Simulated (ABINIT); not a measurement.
# Run report: TiAl, geometry relaxation (part 1 of 3)

- system: TiAl (2 atoms in the cell)
- method: Kohn-Sham DFT of a periodic cell, PBE, JTH PAW PBE v2.0, no spin polarisation (ABINIT 10.8.3)

The structure derives from an entry of the Crystallography Open Database.

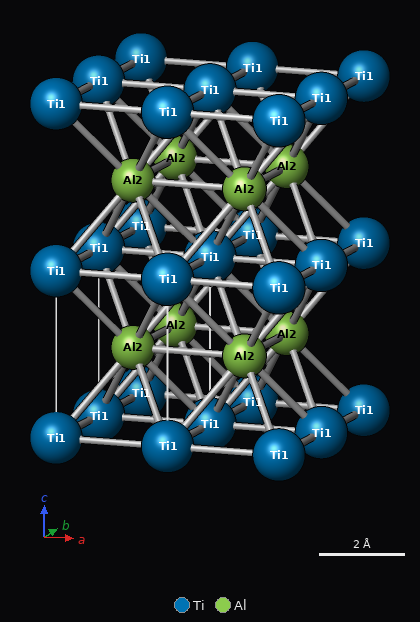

Fig. 1: The input geometry (ball-and-stick view of the cell of the calculation, repeated 2 × 2 × 2, seen slightly off an axis; atoms are numbered from 1 in the order of the input). An atom can appear more than once, as a periodic image.

## Input file
```
pp_dirpath "./"
pseudos "Ti.GGA_PBE-JTH.xml, Al.GGA_PBE-JTH.xml"

acell 3*1.0
rprim
     5.3617199334     0.0000000000     0.0000000000
     0.0000000000     5.3617199334     0.0000000000
     0.0000000000     0.0000000000     7.6705873125
ntypat 2
znucl 22 13
natom 2
typat 1 2
xred
     0.0000000000     0.0000000000     0.0000000000
     0.5000000000     0.5000000000     0.5000000000
chkprim 0
chksymtnons 0
tolsym 1.0e-6

ecut 15.0
pawecutdg 30.0
pawxcdev 0

kptopt 1
ngkpt 9 9 7
nshiftk 1
shiftk 0.0 0.0 0.0

ixc 11

nband 12
occopt 3
tsmear 0.00183747

nstep 100
tolvrs 1.0e-9

iomode 3
prtwf 0
prtden 0
prteig 0
prtebands 0
enunit 1

ionmov 2
ntime 60
tolmxf 0.0005
optcell 2
dilatmx 1.08
ecutsm 0.5
strtarget 3*-1.019679e-03 3*0.0
```

Machine: 1 thread of Arm Neoverse V1, 24 GiB of memory available, shared host.

Launched with:
```bash
abinit run.abi > log 2>&1
```

## The program's output
```
.Version 10.8.3 of ABINIT
 Symmetries : space group P4/m m m (#123); Bravais tP (primitive tetrag.)
================================================================================
 Values of the parameters that define the memory need of the present run
     intxc =       0    ionmov =       2      iscf =      17    lmnmax =      18
     lnmax =       6     mgfft =      30  mpssoang =       3    mqgrid =    3001
     natom =       2  nloc_mem =       2    nspden =       1   nspinor =       1
    nsppol =       1      nsym =      16    n1xccc =       1    ntypat =       2
    occopt =       3   xclevel =       2
       mpw =         782          nfft =       17280          nkpt =          60
 PAW method is used; the additional fine FFT grid is defined by:
   mgfftf=        45    nfftf =     40500
================================================================================
================================================================================

--------------------------------------------------------------------------------
------------- Echo of variables that govern the present computation ------------
--------------------------------------------------------------------------------
 -outvars: echo values of preprocessed input variables --------
            acell      1.0000000000E+00  1.0000000000E+00  1.0000000000E+00 Bohr
              amu      4.78800000E+01  2.69815390E+01
          chkprim           0
      chksymtnons           0
          dilatmx      1.08000000E+00
             ecut      1.50000000E+01 Hartree
           ecutsm      5.00000000E-01 Hartree
           enunit           1
           ionmov           2
                       outvar_i_n : Printing only first  50 k-points.
              ixc          11
                       outvar_i_n : Printing only first  50 k-points.
         kptrlatt        9    0    0      0    9    0      0    0    7
          kptrlen      4.82554794E+01
            natom           2
            nband          12
            ngfft          24      24      30
          ngfftdg          30      30      45
             nkpt          60
            nstep         100
             nsym          16
            ntime          60
           ntypat           2
                       prtocc : prtvol=0, do not print more k-points.
           occopt           3
          optcell           2
        pawecutdg      3.00000000E+01 Hartree
         pawxcdev           0
           prtden           0
        prtebands           0
           prteig           0
            prtwf           0
            rprim      5.3617199334E+00  0.0000000000E+00  0.0000000000E+00
                       0.0000000000E+00  5.3617199334E+00  0.0000000000E+00
                       0.0000000000E+00  0.0000000000E+00  7.6705873125E+00
          spgroup         123
        strtarget     -1.01967900E-03 -1.01967900E-03 -1.01967900E-03
                       0.00000000E+00  0.00000000E+00  0.00000000E+00
           tolmxf      5.00000000E-04
           tolsym      1.00000000E-06
           tolvrs      1.00000000E-09
           tsmear      1.83747000E-03 Hartree
            typat      1  2
           useylm           1
                       outvars : Printing only first  50 k-points.
           xangst      0.0000000000E+00  0.0000000000E+00  0.0000000000E+00
                       1.4186499990E+00  1.4186499990E+00  2.0295499986E+00
            xcart      0.0000000000E+00  0.0000000000E+00  0.0000000000E+00
                       2.6808599667E+00  2.6808599667E+00  3.8352936563E+00
             xred      0.0000000000E+00  0.0000000000E+00  0.0000000000E+00
                       5.0000000000E-01  5.0000000000E-01  5.0000000000E-01
            znucl       22.00000   13.00000

================================================================================

 chkinp: Checking input parameters for consistency.

================================================================================
== DATASET  1 ==================================================================

--- !DatasetInfo
iteration_state: {dtset: 1, }
dimensions: {natom: 2, nkpt: 60, mband: 12, nsppol: 1, nspinor: 1, nspden: 1, mpw: 782, }
cutoff_energies: {ecut:  15.0, pawecutdg:  30.0, }
electrons: {nelect:   1.50000000E+01, charge:   0.00000000E+00, occopt:   3.00000000E+00, tsmear:   1.83747000E-03, }
meta: {optdriver: 0, ionmov: 2, optcell: 2, iscf: 17, paral_kgb: 0, }
...

 Exchange-correlation functional for the present dataset will be:
  GGA: Perdew-Burke-Ernzerhof functional - ixc=11
  J.P.Perdew, K.Burke, M.Ernzerhof, PRL 77, 3865 (1996)

 Real(R)+Recip(G) space primitive vectors, cartesian coordinates (Bohr,Bohr^-1):
 R(1)=  5.3617199  0.0000000  0.0000000  G(1)=  0.1865073  0.0000000  0.0000000
 R(2)=  0.0000000  5.3617199  0.0000000  G(2)=  0.0000000  0.1865073  0.0000000
 R(3)=  0.0000000  0.0000000  7.6705873  G(3)=  0.0000000  0.0000000  0.1303681
 Unit cell volume ucvol=  2.2051436E+02 bohr^3
 Angles (23,13,12)=  9.00000000E+01  9.00000000E+01  9.00000000E+01 degrees

 Coarse grid specifications (used for wave-functions):

 getcut: wavevector=  0.0000  0.0000  0.0000  ngfft=  24  24  30
         ecut(hartree)=     17.496   => boxcut(ratio)=   2.07710

 Fine grid specifications (used for densities):

 getcut: wavevector=  0.0000  0.0000  0.0000  ngfft=  30  30  45
         ecut(hartree)=     34.992   => boxcut(ratio)=   2.10120

--- Pseudopotential description ------------------------------------------------
- pspini: atom type   1  psp file is ./Ti.GGA_PBE-JTH.xml
 Pseudopotential format is: paw10
 basis_size (lnmax)=  6 (lmn_size= 18), orbitals=   0   0   1   1   2   2
 Spheres core radius: rc_sph= 2.30802695
 Shapefunction is BESSEL type: shapef(r,l)=aa(1,l)*jl(q(1,l)*r)+aa(2,l)*jl(q(2,l)*r)
 Radius for shape functions =  2.01037111
 Compensation charge density is not taken into account in XC energy/potential

- pspini: atom type   2  psp file is ./Al.GGA_PBE-JTH.xml
 Pseudopotential format is: paw10
 basis_size (lnmax)=  4 (lmn_size=  8), orbitals=   0   0   1   1
 Spheres core radius: rc_sph= 1.90363307
 Shapefunction is SIN type: shapef(r)=[sin(pi*r/rshp)/(pi*r/rshp)]**2
 Radius for shape functions =  1.60786206
 Compensation charge density is not taken into account in XC energy/potential

   3.27651119E+02                                ecore*ucvol(ha*bohr**3)
--------------------------------------------------------------------------------

================================================================================

=== [ionmov= 2] Broyden-Fletcher-Goldfarb-Shanno method (forces)
================================================================================

--- Iteration: ( 1/60) Internal Cycle: (1/1)
--------------------------------------------------------------------------------

---SELF-CONSISTENT-FIELD CONVERGENCE--------------------------------------------

--- !BeginCycle
iteration_state: {dtset: 1, itime: 1, icycle: 1, }
solver: {iscf: 17, nstep: 100, nline: 4, wfoptalg: 10, }
tolerances: {tolvrs: 1.00E-09, }
...

     iter   Etot(hartree)      deltaE(h)  residm     nres2
 ETOT  1  -59.829189717096    -5.983E+01 4.779E+00 7.121E+00
 ETOT  2  -60.790460195064    -9.613E-01 1.752E-01 1.035E+00
 ETOT  3  -60.785829049784     4.631E-03 1.065E-01 2.754E-01
 ETOT  4  -60.785071684384     7.574E-04 3.119E-02 4.493E-02
 ETOT  5  -60.784940463958     1.312E-04 4.659E-03 2.381E-03
 ETOT  6  -60.784938386078     2.078E-06 1.225E-03 1.483E-04
 ETOT  7  -60.784937968362     4.177E-07 2.902E-03 2.851E-05
 ETOT  8  -60.784937916017     5.234E-08 3.318E-04 1.253E-06
 ETOT  9  -60.784937911414     4.602E-09 1.129E-03 1.587E-07
 ETOT 10  -60.784937910865     5.494E-10 7.700E-05 3.344E-09
 ETOT 11  -60.784937910860     4.611E-12 2.540E-04 2.722E-10

 At SCF step   11       nres2   =  2.72E-10 < tolvrs=  1.00E-09 =>converged.

 Cartesian components of stress tensor (hartree/bohr^3)
  sigma(1 1)=  2.75742530E-05  sigma(3 2)=  0.00000000E+00
  sigma(2 2)=  2.75742530E-05  sigma(3 1)=  0.00000000E+00
  sigma(3 3)= -3.94769718E-06  sigma(2 1)=  0.00000000E+00

--- !ResultsGS
iteration_state: {dtset: 1, itime: 1, icycle: 1, }
comment   : Summary of ground state results
lattice_vectors:
- [  5.3617199,   0.0000000,   0.0000000, ]
- [  0.0000000,   5.3617199,   0.0000000, ]
- [  0.0000000,   0.0000000,   7.6705873, ]
lattice_lengths: [   5.36172,    5.36172,    7.67059, ]
lattice_angles: [ 90.000,  90.000,  90.000, ] # degrees, (23, 13, 12)
lattice_volume:   2.2051436E+02
convergence: {deltae:  4.611E-12, res2:  2.722E-10, residm:  2.540E-04, diffor: null, }
etotal    :  -6.07849379E+01
entropy   :   0.00000000E+00
fermie    :   3.05701250E-01
cartesian_stress_tensor: # hartree/bohr^3
- [  2.75742530E-05,   0.00000000E+00,   0.00000000E+00, ]
- [  0.00000000E+00,   2.75742530E-05,   0.00000000E+00, ]
- [  0.00000000E+00,   0.00000000E+00,  -3.94769718E-06, ]
pressure_GPa:  -5.0213E-01
xred      :
- [  0.0000E+00,   0.0000E+00,   0.0000E+00, Ti]
- [  5.0000E-01,   5.0000E-01,   5.0000E-01, Al]
cartesian_forces: # hartree/bohr
- [ -0.00000000E+00,  -0.00000000E+00,  -0.00000000E+00, ]
- [ -0.00000000E+00,  -0.00000000E+00,  -0.00000000E+00, ]
force_length_stats: {min:   0.00000000E+00, max:   0.00000000E+00, mean:   0.00000000E+00, }
...

 Integrated electronic density in atomic spheres:
 ------------------------------------------------
 Atom  Sphere_radius  Integrated_density
    1        2.30803         10.17690574
    2        1.90363          0.78479771

---OUTPUT-----------------------------------------------------------------------

 Cartesian coordinates (xcart) [bohr]
  0.00000000000000E+00  0.00000000000000E+00  0.00000000000000E+00
  2.68085996670000E+00  2.68085996670000E+00  3.83529365625000E+00
 Reduced coordinates (xred)
  0.00000000000000E+00  0.00000000000000E+00  0.00000000000000E+00
  5.00000000000000E-01  5.00000000000000E-01  5.00000000000000E-01
 Cartesian forces (fcart) [Ha/bohr]; max,rms= 0.00000E+00 0.00000E+00 (free atoms)
 -0.00000000000000E+00 -0.00000000000000E+00 -0.00000000000000E+00
 -0.00000000000000E+00 -0.00000000000000E+00 -0.00000000000000E+00
 Gradient of E wrt nuclear positions in reduced coordinates (gred)
  0.00000000000000E+00  0.00000000000000E+00  0.00000000000000E+00
  0.00000000000000E+00  0.00000000000000E+00  0.00000000000000E+00
 Scale of Primitive Cell (acell) [bohr]
  1.00000000000000E+00  1.00000000000000E+00  1.00000000000000E+00
 Real space primitive translations (rprimd) [bohr]
  5.36171993340000E+00  0.00000000000000E+00  0.00000000000000E+00
  0.00000000000000E+00  5.36171993340000E+00  0.00000000000000E+00
  0.00000000000000E+00  0.00000000000000E+00  7.67058731250000E+00
 Unitary Cell Volume (ucvol) [Bohr^3]=  2.20514355824780E+02
 Angles (23,13,12)= [degrees]
  9.00000000000000E+01  9.00000000000000E+01  9.00000000000000E+01
 Lengths [Bohr]
  5.36171993340000E+00  5.36171993340000E+00  7.67058731250000E+00
 Stress tensor in cartesian coordinates (strten) [Ha/bohr^3]
  2.75742530083606E-05  0.00000000000000E+00  0.00000000000000E+00
  0.00000000000000E+00  2.75742530083580E-05  0.00000000000000E+00
  0.00000000000000E+00  0.00000000000000E+00 -3.94769717522014E-06
 Total energy (etotal) [Ha]= -6.07849379108603E+01

--- Iteration: ( 2/60) Internal Cycle: (1/1)
--------------------------------------------------------------------------------

---SELF-CONSISTENT-FIELD CONVERGENCE--------------------------------------------

--- !BeginCycle
iteration_state: {dtset: 1, itime: 2, icycle: 1, }
solver: {iscf: 17, nstep: 100, nline: 4, wfoptalg: 10, }
tolerances: {tolvrs: 1.00E-09, }
...

     iter   Etot(hartree)      deltaE(h)  residm     nres2
 ETOT  1  -61.082641840119    -6.108E+01 3.964E+04 8.748E+01
 ETOT  2  -61.132107187667    -4.947E-02 1.904E+03 6.864E+01
 ETOT  3  -60.798810594810     3.333E-01 3.067E+01 5.670E+00
 ETOT  4  -60.781261083740     1.755E-02 2.314E+00 4.756E-02
 ETOT  5  -60.781445745551    -1.847E-04 3.872E-02 4.575E-02
 ETOT  6  -60.781292921553     1.528E-04 8.502E-03 2.350E-03
 ETOT  7  -60.781289269096     3.652E-06 3.911E-04 6.347E-04
 ETOT  8  -60.781287785633     1.483E-06 2.744E-04 1.665E-05
 ETOT  9  -60.781287775816     9.817E-09 2.115E-03 1.635E-07
 ETOT 10  -60.781287776938    -1.122E-09 6.448E-04 1.567E-08
 ETOT 11  -60.781287776901     3.650E-11 1.406E-03 1.584E-09
 ETOT 12  -60.781287776897     4.569E-12 1.414E-04 5.344E-11

 At SCF step   12       nres2   =  5.34E-11 < tolvrs=  1.00E-09 =>converged.

 Cartesian components of stress tensor (hartree/bohr^3)
  sigma(1 1)= -4.10699092E-04  sigma(3 2)=  0.00000000E+00
  sigma(2 2)= -4.10699092E-04  sigma(3 1)=  0.00000000E+00
  sigma(3 3)= -4.30717127E-04  sigma(2 1)=  0.00000000E+00

--- !ResultsGS
iteration_state: {dtset: 1, itime: 2, icycle: 1, }
comment   : Summary of ground state results
lattice_vectors:
- [  5.1932676,   0.0000000,   0.0000000, ]
- [  0.0000000,   5.1932676,   0.0000000, ]
- [  0.0000000,   0.0000000,   7.4368496, ]
lattice_lengths: [   5.19327,    5.19327,    7.43685, ]
lattice_angles: [ 90.000,  90.000,  90.000, ] # degrees, (23, 13, 12)
lattice_volume:   2.0057204E+02
convergence: {deltae:  4.569E-12, res2:  5.344E-11, residm:  1.414E-04, diffor: null, }
etotal    :  -6.07812878E+01
entropy   :   0.00000000E+00
fermie    :   3.42920614E-01
cartesian_stress_tensor: # hartree/bohr^3
- [ -4.10699092E-04,   0.00000000E+00,   0.00000000E+00, ]
- [  0.00000000E+00,  -4.10699092E-04,   0.00000000E+00, ]
- [  0.00000000E+00,   0.00000000E+00,  -4.30717127E-04, ]
pressure_GPa:   1.2280E+01
xred      :
- [  0.0000E+00,   0.0000E+00,   0.0000E+00, Ti]
- [  5.0000E-01,   5.0000E-01,   5.0000E-01, Al]
cartesian_forces: # hartree/bohr
- [ -0.00000000E+00,  -0.00000000E+00,  -0.00000000E+00, ]
- [ -0.00000000E+00,  -0.00000000E+00,  -0.00000000E+00, ]
force_length_stats: {min:   0.00000000E+00, max:   0.00000000E+00, mean:   0.00000000E+00, }
...

 Integrated electronic density in atomic spheres:
 ------------------------------------------------
 Atom  Sphere_radius  Integrated_density
    1        2.30803         10.28572060
    2        1.90363          0.83533533

---OUTPUT-----------------------------------------------------------------------

 Cartesian coordinates (xcart) [bohr]
  0.00000000000000E+00  0.00000000000000E+00  0.00000000000000E+00
  2.59663378707041E+00  2.59663378707041E+00  3.71842482158465E+00
 Reduced coordinates (xred)
  0.00000000000000E+00  0.00000000000000E+00  0.00000000000000E+00
  5.00000000000000E-01  5.00000000000000E-01  5.00000000000000E-01
 Cartesian forces (fcart) [Ha/bohr]; max,rms= 0.00000E+00 0.00000E+00 (free atoms)
 -0.00000000000000E+00 -0.00000000000000E+00 -0.00000000000000E+00
 -0.00000000000000E+00 -0.00000000000000E+00 -0.00000000000000E+00
 Gradient of E wrt nuclear positions in reduced coordinates (gred)
  0.00000000000000E+00  0.00000000000000E+00  0.00000000000000E+00
  0.00000000000000E+00  0.00000000000000E+00  0.00000000000000E+00
 Scale of Primitive Cell (acell) [bohr]
  5.19326757414081E+00  5.19326757414081E+00  7.43684964316930E+00
 Real space primitive translations (rprimd) [bohr]
  5.19326757414081E+00  0.00000000000000E+00  0.00000000000000E+00
  0.00000000000000E+00  5.19326757414081E+00  0.00000000000000E+00
  0.00000000000000E+00  0.00000000000000E+00  7.43684964316930E+00
 Unitary Cell Volume (ucvol) [Bohr^3]=  2.00572043826632E+02
 Angles (23,13,12)= [degrees]
  9.00000000000000E+01  9.00000000000000E+01  9.00000000000000E+01
 Lengths [Bohr]
  5.19326757414081E+00  5.19326757414081E+00  7.43684964316930E+00
 Stress tensor in cartesian coordinates (strten) [Ha/bohr^3]
 -4.10699091957547E-04  0.00000000000000E+00  0.00000000000000E+00
  0.00000000000000E+00 -4.10699091957551E-04  0.00000000000000E+00
  0.00000000000000E+00  0.00000000000000E+00 -4.30717126532669E-04
 Total energy (etotal) [Ha]= -6.07812877768968E+01

 Difference of energy with previous step (new-old):
           Absolute (Ha)= 3.65013E-03
           Relative     = 6.00518E-05

--- Iteration: ( 3/60) Internal Cycle: (1/1)
--------------------------------------------------------------------------------

---SELF-CONSISTENT-FIELD CONVERGENCE--------------------------------------------

--- !BeginCycle
iteration_state: {dtset: 1, itime: 3, icycle: 1, }
solver: {iscf: 17, nstep: 100, nline: 4, wfoptalg: 10, }
tolerances: {tolvrs: 1.00E-09, }
...
```
